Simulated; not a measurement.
# The band structure of GeI₂

A single layer of GeI₂ with a hexagonal cell, 3.5 Å from its lowest to its highest nuclei; a = 4.306 Å in the plane. The plot shows bands calculated with the PBE functional (a plane-wave cutoff of 420 eV and 7 × 7 × 1 k-points). Zero is the top of the valence band.

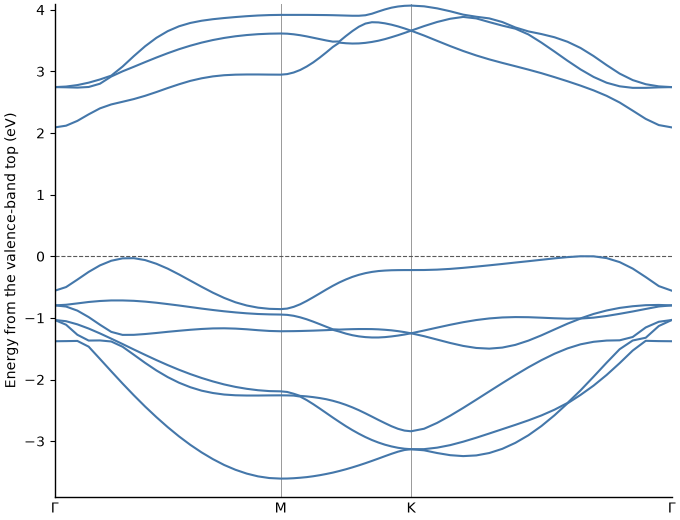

## Read from the plot

1. Where on the path does the valence band peak?
2. Where is the bottom of the conduction band?
3. Is the gap on this path direct, and how large is it?

## Answers

1. Between Γ and K (about 35 % of the way from Γ).
2. At Γ.
3. Indirect, 2.09 eV; the smallest vertical gap is 2.54 eV.

Gaps from PBE tend to fall short of measured ones, often by a third or more. Spin–orbit coupling is left out.

Run time: 4.3 s on 4 threads of Intel Xeon Platinum 8375C at 2.90GHz (Ice Lake), shared host (SCF and bands, PBE, GeI2, 3 atoms, k-mesh 7×7×1, cutoff 420 eV).
